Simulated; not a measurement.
**GaNa+ (quartet): SPW92, PBE, r2SCAN over a scan of the distance Ga1–Na2, cc-pVQZ**

How well do these functionals follow the top wave-function level for GaNa+ (quartet) over a scan of the distance Ga1–Na2?

Program: an electronic-structure code, Gaussian basis. Level of theory: cc-pVQZ, all electrons in the functionals. These are calculated values, not measurements.

To be run: SPW92, PBE, r2SCAN, at 2.738 Å; 3.084 Å; 3.394 Å; 3.796 Å; 4.180 Å; 4.776 Å; 5.563 Å; 6.225 Å; 7.573 Å; 9.277 Å; 11.786 Å.

48 further runs of the same task are left out: 15 for a known fault of the program, 29 that didn't finish, 4 set aside as unsound or not needed. Runs told in other sessions of the task aren't counted.

## (1) The system

The geometry derives from a PBE0/def2-TZVP stationary point (not a proven minimum). One bond is set to the value named and the two fragments are kept rigid. No spin-orbit coupling is included. The filled d shell of Ga may be among the frozen orbitals whatever the setting's name suggests.

2 atoms, charge 1, spin multiplicity 4.

Atoms are counted from 1 here; the program's logs count them from 0.

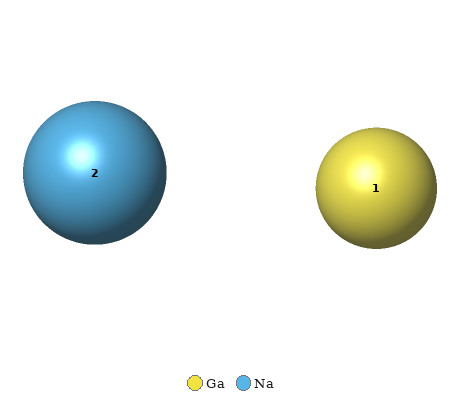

The geometry (gallium yellow, sodium blue); atoms are numbered from 1 in the order of the file.

No dispersion term is added.

The geometry shown and the zero of energy belong to the point 3.394 Å. The yardstick, UCCSD(T), and other wave-function levels (R restricted, U unrestricted, valence and pair active spaces) come from earlier runs.

## (2) SPW92, 2.738 Å

The input, in.yaml:

```yaml
crystal:
  periodic: [false, false, false]
  atoms:
    - {symbol: Ga, position_ang: [0.000000, 0.000000, 0.000000]}
    - {symbol: Na, position_ang: [0.000000, 0.000000, 2.738000]}
basis:
  gaussian: {orbitals: cc-pVQZ}
total_charge: 1
magnetization: {spin_polarized: true, initial_magnetization: 3}
hamiltonian: {xc: {name: SPW92}}
```

Launch:

```console
$ dft run in.yaml --threads 1 --pin off --events-out ev --progress --plain --max-ram 2393MiB
```

Log (excerpt; [...] marks lines left out):

```text
Functional definition: SPW92
  name "SPW92"
  cite "Dirac, Proc. Camb. Phil. Soc. 26, 376 (1930) doi:10.1017/S0305004100016108"
  cite "Slater, Phys. Rev. 81, 385 (1951) doi:10.1103/PhysRev.81.385"
  cite "Perdew & Wang, Phys. Rev. B 45, 13244 (1992) doi:10.1103/PhysRevB.45.13244"
[...]
684 factors; their error is unknown
[...]
mean field -56678.11804391 eV, -2082.8824203056 hartree, gradient 3.9e-6 eV, S^2 3.751453; 6 other end points of the search recorded, 0 dependent functions left out
reference -56678.11808815 eV, -2082.8824219312 hartree; 22, 19 occupied and 105, 108 virtual orbitals, 684 factors
Total energy: -56678.11808815 eV, -2082.8824219312 hartree
```

Run time: 7.5 s. Hardware: 1 thread of Arm Neoverse V1, shared host.

From the report: ⟨S²⟩ of the determinant 3.751 (pure quartet: 3.75).

## (3) SPW92, 3.084 Å

in.yaml, as its differences from that of step 2:

```diff
@@ -4,3 +4,3 @@
     - {symbol: Ga, position_ang: [0.000000, 0.000000, 0.000000]}
-    - {symbol: Na, position_ang: [0.000000, 0.000000, 2.738000]}
+    - {symbol: Na, position_ang: [0.000000, 0.000000, 3.084000]}
 basis:
```

Launched as before.

Log (excerpt; [...] marks lines left out):

```text
Functional definition: SPW92
  name "SPW92"
  cite "Dirac, Proc. Camb. Phil. Soc. 26, 376 (1930) doi:10.1017/S0305004100016108"
  cite "Slater, Phys. Rev. 81, 385 (1951) doi:10.1103/PhysRev.81.385"
  cite "Perdew & Wang, Phys. Rev. B 45, 13244 (1992) doi:10.1103/PhysRevB.45.13244"
[...]
684 factors; their error is unknown
[...]
mean field -56678.32085254 eV, -2082.8898733853 hartree, gradient 4.9e-6 eV, S^2 3.751401; 7 other end points of the search recorded, 0 dependent functions left out
reference -56678.32089834 eV, -2082.8898750681 hartree; 22, 19 occupied and 105, 108 virtual orbitals, 684 factors
Total energy: -56678.32089834 eV, -2082.8898750681 hartree
```

It took 8 s on 1 thread of Arm Neoverse V1, shared host.

From the report: ⟨S²⟩ of the determinant 3.751 (pure quartet: 3.75).

## (4) SPW92, 3.394 Å

in.yaml, as its differences from that of step 3:

```diff
@@ -4,3 +4,3 @@
     - {symbol: Ga, position_ang: [0.000000, 0.000000, 0.000000]}
-    - {symbol: Na, position_ang: [0.000000, 0.000000, 3.084000]}
+    - {symbol: Na, position_ang: [0.000000, 0.000000, 3.394200]}
 basis:
```

Launched as before.

Log (excerpt; [...] marks lines left out):

```text
Functional definition: SPW92
  name "SPW92"
  cite "Dirac, Proc. Camb. Phil. Soc. 26, 376 (1930) doi:10.1017/S0305004100016108"
  cite "Slater, Phys. Rev. 81, 385 (1951) doi:10.1103/PhysRev.81.385"
  cite "Perdew & Wang, Phys. Rev. B 45, 13244 (1992) doi:10.1103/PhysRevB.45.13244"
[...]
684 factors; their error is unknown
[...]
mean field -56678.34624667 eV, -2082.8908066023 hartree, gradient 5.6e-6 eV, S^2 3.751370; 6 other end points of the search recorded, 0 dependent functions left out
reference -56678.34629332 eV, -2082.8908083164 hartree; 22, 19 occupied and 105, 108 virtual orbitals, 684 factors
Total energy: -56678.34629332 eV, -2082.8908083164 hartree
```

Run time: 7.5 s. Hardware: 1 thread of Arm Neoverse V1, shared host.

From the report: ⟨S²⟩ of the determinant 3.751 (pure quartet: 3.75).

## (5) SPW92, 3.796 Å

in.yaml, as its differences from that of step 4:

```diff
@@ -4,3 +4,3 @@
     - {symbol: Ga, position_ang: [0.000000, 0.000000, 0.000000]}
-    - {symbol: Na, position_ang: [0.000000, 0.000000, 3.394200]}
+    - {symbol: Na, position_ang: [0.000000, 0.000000, 3.796000]}
 basis:
```

The command is unchanged.

Log (excerpt; [...] marks lines left out):

```text
Functional definition: SPW92
  name "SPW92"
  cite "Dirac, Proc. Camb. Phil. Soc. 26, 376 (1930) doi:10.1017/S0305004100016108"
  cite "Slater, Phys. Rev. 81, 385 (1951) doi:10.1103/PhysRev.81.385"
  cite "Perdew & Wang, Phys. Rev. B 45, 13244 (1992) doi:10.1103/PhysRevB.45.13244"
[...]
684 factors; their error is unknown
[...]
mean field -56678.28489914 eV, -2082.8885521220 hartree, gradient 6.8e-6 eV, S^2 3.751347; 6 other end points of the search recorded, 0 dependent functions left out
reference -56678.28494690 eV, -2082.8885538772 hartree; 22, 19 occupied and 105, 108 virtual orbitals, 684 factors
Total energy: -56678.28494690 eV, -2082.8885538772 hartree
```

It took 8 s on 1 thread of Arm Neoverse V1, shared host.

From the report: ⟨S²⟩ of the determinant 3.751 (pure quartet: 3.75).

From 3.394 Å: +1.4 kcal/mol.

## (6) SPW92, 4.180 Å

in.yaml, as its differences from that of step 5:

```diff
@@ -4,3 +4,3 @@
     - {symbol: Ga, position_ang: [0.000000, 0.000000, 0.000000]}
-    - {symbol: Na, position_ang: [0.000000, 0.000000, 3.796000]}
+    - {symbol: Na, position_ang: [0.000000, 0.000000, 4.180000]}
 basis:
```

Same command.

Log (excerpt; [...] marks lines left out):

```text
Functional definition: SPW92
  name "SPW92"
  cite "Dirac, Proc. Camb. Phil. Soc. 26, 376 (1930) doi:10.1017/S0305004100016108"
  cite "Slater, Phys. Rev. 81, 385 (1951) doi:10.1103/PhysRev.81.385"
  cite "Perdew & Wang, Phys. Rev. B 45, 13244 (1992) doi:10.1103/PhysRevB.45.13244"
[...]
684 factors; their error is unknown
[...]
mean field -56678.19177261 eV, -2082.8851297852 hartree, gradient 1.1e-5 eV, S^2 3.751337; 6 other end points of the search recorded, 0 dependent functions left out
reference -56678.19182145 eV, -2082.8851315801 hartree; 22, 19 occupied and 105, 108 virtual orbitals, 684 factors
Total energy: -56678.19182145 eV, -2082.8851315801 hartree
```

It took 6.5 s on 1 thread of Arm Neoverse V1, shared host.

From the report: ⟨S²⟩ of the determinant 3.751 (pure quartet: 3.75).

From 3.394 Å: +3.6 kcal/mol.

## (7) SPW92, 4.776 Å

in.yaml, as its differences from that of step 6:

```diff
@@ -4,3 +4,3 @@
     - {symbol: Ga, position_ang: [0.000000, 0.000000, 0.000000]}
-    - {symbol: Na, position_ang: [0.000000, 0.000000, 4.180000]}
+    - {symbol: Na, position_ang: [0.000000, 0.000000, 4.776000]}
 basis:
```

The command is unchanged.

Log (excerpt; [...] marks lines left out):

```text
Functional definition: SPW92
  name "SPW92"
  cite "Dirac, Proc. Camb. Phil. Soc. 26, 376 (1930) doi:10.1017/S0305004100016108"
  cite "Slater, Phys. Rev. 81, 385 (1951) doi:10.1103/PhysRev.81.385"
  cite "Perdew & Wang, Phys. Rev. B 45, 13244 (1992) doi:10.1103/PhysRevB.45.13244"
[...]
684 factors; their error is unknown
[...]
mean field -56678.04947661 eV, -2082.8799005036 hartree, gradient 2.3e-5 eV, S^2 3.751335; 7 other end points of the search recorded, 0 dependent functions left out
reference -56678.04952675 eV, -2082.8799023462 hartree; 22, 19 occupied and 105, 108 virtual orbitals, 684 factors
Total energy: -56678.04952675 eV, -2082.8799023462 hartree
```

Run time: 7 s. Hardware: 1 thread of Arm Neoverse V1, shared host.

From the report: ⟨S²⟩ of the determinant 3.751 (pure quartet: 3.75).

From 3.394 Å: +6.8 kcal/mol.

## (8) SPW92, 5.563 Å

in.yaml, as its differences from that of step 7:

```diff
@@ -4,3 +4,3 @@
     - {symbol: Ga, position_ang: [0.000000, 0.000000, 0.000000]}
-    - {symbol: Na, position_ang: [0.000000, 0.000000, 4.776000]}
+    - {symbol: Na, position_ang: [0.000000, 0.000000, 5.563000]}
 basis:
```

Same command.

Log (excerpt; [...] marks lines left out):

```text
Functional definition: SPW92
  name "SPW92"
  cite "Dirac, Proc. Camb. Phil. Soc. 26, 376 (1930) doi:10.1017/S0305004100016108"
  cite "Slater, Phys. Rev. 81, 385 (1951) doi:10.1103/PhysRev.81.385"
  cite "Perdew & Wang, Phys. Rev. B 45, 13244 (1992) doi:10.1103/PhysRevB.45.13244"
[...]
684 factors; their error is unknown
[...]
mean field -56677.91518592 eV, -2082.8749654117 hartree, gradient 1.1e-5 eV, S^2 3.751340; 8 other end points of the search recorded, 0 dependent functions left out
reference -56677.91523976 eV, -2082.8749673905 hartree; 22, 19 occupied and 105, 108 virtual orbitals, 684 factors
Total energy: -56677.91523976 eV, -2082.8749673905 hartree
```

Wall time 11 s (1 thread of Arm Neoverse V1, shared host).

From the report: ⟨S²⟩ of the determinant 3.751 (pure quartet: 3.75).

From 3.394 Å: +9.9 kcal/mol.

## (9) SPW92, 6.225 Å

in.yaml, as its differences from that of step 8:

```diff
@@ -4,3 +4,3 @@
     - {symbol: Ga, position_ang: [0.000000, 0.000000, 0.000000]}
-    - {symbol: Na, position_ang: [0.000000, 0.000000, 5.563000]}
+    - {symbol: Na, position_ang: [0.000000, 0.000000, 6.225000]}
 basis:
```

The command is unchanged.

Log (excerpt; [...] marks lines left out):

```text
Functional definition: SPW92
  name "SPW92"
  cite "Dirac, Proc. Camb. Phil. Soc. 26, 376 (1930) doi:10.1017/S0305004100016108"
  cite "Slater, Phys. Rev. 81, 385 (1951) doi:10.1103/PhysRev.81.385"
  cite "Perdew & Wang, Phys. Rev. B 45, 13244 (1992) doi:10.1103/PhysRevB.45.13244"
[...]
684 factors; their error is unknown
[...]
mean field -56677.85590667 eV, -2082.8727869396 hartree, gradient 5.1e-6 eV, S^2 3.751344; 12 other end points of the search recorded, 0 dependent functions left out
reference -56677.85596527 eV, -2082.8727890932 hartree; 22, 19 occupied and 105, 108 virtual orbitals, 684 factors
Total energy: -56677.85596527 eV, -2082.8727890932 hartree
```

Wall time 13 s (1 thread of Arm Neoverse V1, shared host).

From the report: ⟨S²⟩ of the determinant 3.751 (pure quartet: 3.75).

From 3.394 Å: +11.3 kcal/mol.

## (10) SPW92, 7.573 Å

in.yaml, as its differences from that of step 9:

```diff
@@ -4,3 +4,3 @@
     - {symbol: Ga, position_ang: [0.000000, 0.000000, 0.000000]}
-    - {symbol: Na, position_ang: [0.000000, 0.000000, 6.225000]}
+    - {symbol: Na, position_ang: [0.000000, 0.000000, 7.573000]}
 basis:
```

Same command.

Log (excerpt; [...] marks lines left out):

```text
Functional definition: SPW92
  name "SPW92"
  cite "Dirac, Proc. Camb. Phil. Soc. 26, 376 (1930) doi:10.1017/S0305004100016108"
  cite "Slater, Phys. Rev. 81, 385 (1951) doi:10.1103/PhysRev.81.385"
  cite "Perdew & Wang, Phys. Rev. B 45, 13244 (1992) doi:10.1103/PhysRevB.45.13244"
[...]
684 factors; their error is unknown
[...]
mean field -56677.83697379 eV, -2082.8720911690 hartree, gradient 4.4e-6 eV, S^2 3.751347; 15 other end points of the search recorded, 0 dependent functions left out
reference -56677.83703721 eV, -2082.8720934998 hartree; 22, 19 occupied and 105, 108 virtual orbitals, 684 factors
Total energy: -56677.83703721 eV, -2082.8720934998 hartree
```

It took 20 s on 1 thread of Arm Neoverse V1, shared host.

From the report: ⟨S²⟩ of the determinant 3.751 (pure quartet: 3.75).

From 3.394 Å: +11.7 kcal/mol.

## (11) SPW92, 9.277 Å

in.yaml, as its differences from that of step 10:

```diff
@@ -4,3 +4,3 @@
     - {symbol: Ga, position_ang: [0.000000, 0.000000, 0.000000]}
-    - {symbol: Na, position_ang: [0.000000, 0.000000, 7.573000]}
+    - {symbol: Na, position_ang: [0.000000, 0.000000, 9.277000]}
 basis:
```

Same command.

Log (excerpt; [...] marks lines left out):

```text
Functional definition: SPW92
  name "SPW92"
  cite "Dirac, Proc. Camb. Phil. Soc. 26, 376 (1930) doi:10.1017/S0305004100016108"
  cite "Slater, Phys. Rev. 81, 385 (1951) doi:10.1103/PhysRev.81.385"
  cite "Perdew & Wang, Phys. Rev. B 45, 13244 (1992) doi:10.1103/PhysRevB.45.13244"
[...]
684 factors; their error is unknown
[...]
mean field -56677.88192278 eV, -2082.8737430139 hartree, gradient 3.9e-6 eV, S^2 3.751343; 13 other end points of the search recorded, 0 dependent functions left out
reference -56677.88199056 eV, -2082.8737455048 hartree; 22, 19 occupied and 105, 108 virtual orbitals, 684 factors
Total energy: -56677.88199056 eV, -2082.8737455048 hartree
```

Wall time 20 s (1 thread of Arm Neoverse V1, shared host).

From the report: ⟨S²⟩ of the determinant 3.751 (pure quartet: 3.75).

From 3.394 Å: +10.7 kcal/mol.

## (12) SPW92, 11.786 Å

in.yaml, as its differences from that of step 11:

```diff
@@ -4,3 +4,3 @@
     - {symbol: Ga, position_ang: [0.000000, 0.000000, 0.000000]}
-    - {symbol: Na, position_ang: [0.000000, 0.000000, 9.277000]}
+    - {symbol: Na, position_ang: [0.000000, 0.000000, 11.786000]}
 basis:
```

Launched as before.

Log (excerpt; [...] marks lines left out):

```text
Functional definition: SPW92
  name "SPW92"
  cite "Dirac, Proc. Camb. Phil. Soc. 26, 376 (1930) doi:10.1017/S0305004100016108"
  cite "Slater, Phys. Rev. 81, 385 (1951) doi:10.1103/PhysRev.81.385"
  cite "Perdew & Wang, Phys. Rev. B 45, 13244 (1992) doi:10.1103/PhysRevB.45.13244"
[...]
684 factors; their error is unknown
[...]
mean field -56677.94207571 eV, -2082.8759535933 hartree, gradient 1.1e-6 eV, S^2 3.751338; 14 other end points of the search recorded, 0 dependent functions left out
reference -56677.94215009 eV, -2082.8759563267 hartree; 22, 19 occupied and 105, 108 virtual orbitals, 684 factors
Total energy: -56677.94215009 eV, -2082.8759563267 hartree
```

It took 36 s on 1 thread of Arm Neoverse V1, shared host.

From the report: ⟨S²⟩ of the determinant 3.751 (pure quartet: 3.75).

From 3.394 Å: +9.3 kcal/mol.

## (13) PBE, 2.738 Å

The input, in.yaml:

```yaml
crystal:
  periodic: [false, false, false]
  atoms:
    - {symbol: Ga, position_ang: [0.000000, 0.000000, 0.000000]}
    - {symbol: Na, position_ang: [0.000000, 0.000000, 2.738000]}
basis:
  gaussian: {orbitals: cc-pVQZ}
total_charge: 1
magnetization: {spin_polarized: true, initial_magnetization: 3}
hamiltonian: {xc: {name: PBE}}
output: {orbitals: {seedname: orbitals}}
```

The command is unchanged.

Log (excerpt; [...] marks lines left out):

```text
Functional definition: PBE
  name "PBE"
  cite "Perdew, Burke & Ernzerhof, Phys. Rev. Lett. 77, 3865 (1996) doi:10.1103/PhysRevLett.77.3865"
  parent pbe
[...]
684 factors; their error is unknown
[...]
mean field -56772.88501276 eV, -2086.3650421753 hartree, gradient 9.8e-6 eV, S^2 3.751391; 6 other end points of the search recorded, 0 dependent functions left out
reference -56772.88506863 eV, -2086.3650442285 hartree; 22, 19 occupied and 105, 108 virtual orbitals, 684 factors
Total energy: -56772.88506863 eV, -2086.3650442285 hartree
```

Run time: 16 s. Hardware: 1 thread of Arm Neoverse V1, shared host.

From the report: ⟨S²⟩ of the determinant 3.751 (pure quartet: 3.75).

## (14) PBE, 3.084 Å

in.yaml, as its differences from that of step 13:

```diff
@@ -4,3 +4,3 @@
     - {symbol: Ga, position_ang: [0.000000, 0.000000, 0.000000]}
-    - {symbol: Na, position_ang: [0.000000, 0.000000, 2.738000]}
+    - {symbol: Na, position_ang: [0.000000, 0.000000, 3.084000]}
 basis:
```

Same command.

Log (excerpt; [...] marks lines left out):

```text
Functional definition: PBE
  name "PBE"
  cite "Perdew, Burke & Ernzerhof, Phys. Rev. Lett. 77, 3865 (1996) doi:10.1103/PhysRevLett.77.3865"
  parent pbe
[...]
684 factors; their error is unknown
[...]
mean field -56773.12462151 eV, -2086.3738476345 hartree, gradient 6.6e-5 eV, S^2 3.751346; 6 other end points of the search recorded, 0 dependent functions left out
reference -56773.12467885 eV, -2086.3738497417 hartree; 22, 19 occupied and 105, 108 virtual orbitals, 684 factors
Total energy: -56773.12467885 eV, -2086.3738497417 hartree
```

Wall time 15 s (1 thread of Arm Neoverse V1, shared host).

From the report: ⟨S²⟩ of the determinant 3.751 (pure quartet: 3.75).

## (15) PBE, 3.394 Å

in.yaml, as its differences from that of step 14:

```diff
@@ -4,3 +4,3 @@
     - {symbol: Ga, position_ang: [0.000000, 0.000000, 0.000000]}
-    - {symbol: Na, position_ang: [0.000000, 0.000000, 3.084000]}
+    - {symbol: Na, position_ang: [0.000000, 0.000000, 3.394200]}
 basis:
```

The command is unchanged.

Log (excerpt; [...] marks lines left out):

```text
Functional definition: PBE
  name "PBE"
  cite "Perdew, Burke & Ernzerhof, Phys. Rev. Lett. 77, 3865 (1996) doi:10.1103/PhysRevLett.77.3865"
  parent pbe
[...]
684 factors; their error is unknown
[...]
mean field -56773.17329296 eV, -2086.3756362774 hartree, gradient 1.8e-5 eV, S^2 3.751326; 6 other end points of the search recorded, 0 dependent functions left out
reference -56773.17335115 eV, -2086.3756384158 hartree; 22, 19 occupied and 105, 108 virtual orbitals, 684 factors
Total energy: -56773.17335115 eV, -2086.3756384158 hartree
```

It took 14 s on 1 thread of Arm Neoverse V1, shared host.

From the report: ⟨S²⟩ of the determinant 3.751 (pure quartet: 3.75).

## (16) PBE, 3.796 Å

in.yaml, as its differences from that of step 15:

```diff
@@ -4,3 +4,3 @@
     - {symbol: Ga, position_ang: [0.000000, 0.000000, 0.000000]}
-    - {symbol: Na, position_ang: [0.000000, 0.000000, 3.394200]}
+    - {symbol: Na, position_ang: [0.000000, 0.000000, 3.796000]}
 basis:
```

Same command.

Log (excerpt; [...] marks lines left out):

```text
Functional definition: PBE
  name "PBE"
  cite "Perdew, Burke & Ernzerhof, Phys. Rev. Lett. 77, 3865 (1996) doi:10.1103/PhysRevLett.77.3865"
  parent pbe
[...]
684 factors; their error is unknown
[...]
mean field -56773.13328986 eV, -2086.3741661906 hartree, gradient 2.2e-5 eV, S^2 3.751315; 6 other end points of the search recorded, 0 dependent functions left out
reference -56773.13334976 eV, -2086.3741683917 hartree; 22, 19 occupied and 105, 108 virtual orbitals, 684 factors
Total energy: -56773.13334976 eV, -2086.3741683917 hartree
```

Wall time 16 s (1 thread of Arm Neoverse V1, shared host).

From the report: ⟨S²⟩ of the determinant 3.751 (pure quartet: 3.75).

From 3.394 Å: +0.9 kcal/mol.

## (17) PBE, 4.180 Å

in.yaml, as its differences from that of step 16:

```diff
@@ -4,3 +4,3 @@
     - {symbol: Ga, position_ang: [0.000000, 0.000000, 0.000000]}
-    - {symbol: Na, position_ang: [0.000000, 0.000000, 3.796000]}
+    - {symbol: Na, position_ang: [0.000000, 0.000000, 4.180000]}
 basis:
```

The command is unchanged.

Log (excerpt; [...] marks lines left out):

```text
Functional definition: PBE
  name "PBE"
  cite "Perdew, Burke & Ernzerhof, Phys. Rev. Lett. 77, 3865 (1996) doi:10.1103/PhysRevLett.77.3865"
  parent pbe
[...]
684 factors; their error is unknown
[...]
mean field -56773.05476291 eV, -2086.3712803784 hartree, gradient 9.3e-6 eV, S^2 3.751313; 6 other end points of the search recorded, 0 dependent functions left out
reference -56773.05482492 eV, -2086.3712826570 hartree; 22, 19 occupied and 105, 108 virtual orbitals, 684 factors
Total energy: -56773.05482492 eV, -2086.3712826570 hartree
```

It took 15 s on 1 thread of Arm Neoverse V1, shared host.

From the report: ⟨S²⟩ of the determinant 3.751 (pure quartet: 3.75).

From 3.394 Å: +2.7 kcal/mol.

## (18) PBE, 4.776 Å

in.yaml, as its differences from that of step 17:

```diff
@@ -4,3 +4,3 @@
     - {symbol: Ga, position_ang: [0.000000, 0.000000, 0.000000]}
-    - {symbol: Na, position_ang: [0.000000, 0.000000, 4.180000]}
+    - {symbol: Na, position_ang: [0.000000, 0.000000, 4.776000]}
 basis:
```

Same command.

Log (excerpt; [...] marks lines left out):

```text
Functional definition: PBE
  name "PBE"
  cite "Perdew, Burke & Ernzerhof, Phys. Rev. Lett. 77, 3865 (1996) doi:10.1103/PhysRevLett.77.3865"
  parent pbe
[...]
684 factors; their error is unknown
[...]
mean field -56772.92921714 eV, -2086.3666666564 hartree, gradient 9.5e-6 eV, S^2 3.751320; 7 other end points of the search recorded, 0 dependent functions left out
reference -56772.92928182 eV, -2086.3666690333 hartree; 22, 19 occupied and 105, 108 virtual orbitals, 684 factors
Total energy: -56772.92928182 eV, -2086.3666690333 hartree
```

Wall time 19 s (1 thread of Arm Neoverse V1, shared host).

From the report: ⟨S²⟩ of the determinant 3.751 (pure quartet: 3.75).

From 3.394 Å: +5.6 kcal/mol.

## (19) PBE, 5.563 Å

in.yaml, as its differences from that of step 18:

```diff
@@ -4,3 +4,3 @@
     - {symbol: Ga, position_ang: [0.000000, 0.000000, 0.000000]}
-    - {symbol: Na, position_ang: [0.000000, 0.000000, 4.776000]}
+    - {symbol: Na, position_ang: [0.000000, 0.000000, 5.563000]}
 basis:
```

Same command.

Log (excerpt; [...] marks lines left out):

```text
Functional definition: PBE
  name "PBE"
  cite "Perdew, Burke & Ernzerhof, Phys. Rev. Lett. 77, 3865 (1996) doi:10.1103/PhysRevLett.77.3865"
  parent pbe
[...]
684 factors; their error is unknown
[...]
mean field -56772.81224373 eV, -2086.3623679628 hartree, gradient 4.9e-7 eV, S^2 3.751333; 10 other end points of the search recorded, 0 dependent functions left out
reference -56772.81231408 eV, -2086.3623705483 hartree; 22, 19 occupied and 105, 108 virtual orbitals, 684 factors
Total energy: -56772.81231408 eV, -2086.3623705483 hartree
```

Wall time 28 s (1 thread of Arm Neoverse V1, shared host).

From the report: ⟨S²⟩ of the determinant 3.751 (pure quartet: 3.75).

From 3.394 Å: +8.3 kcal/mol.

[end of part 1 of 2]
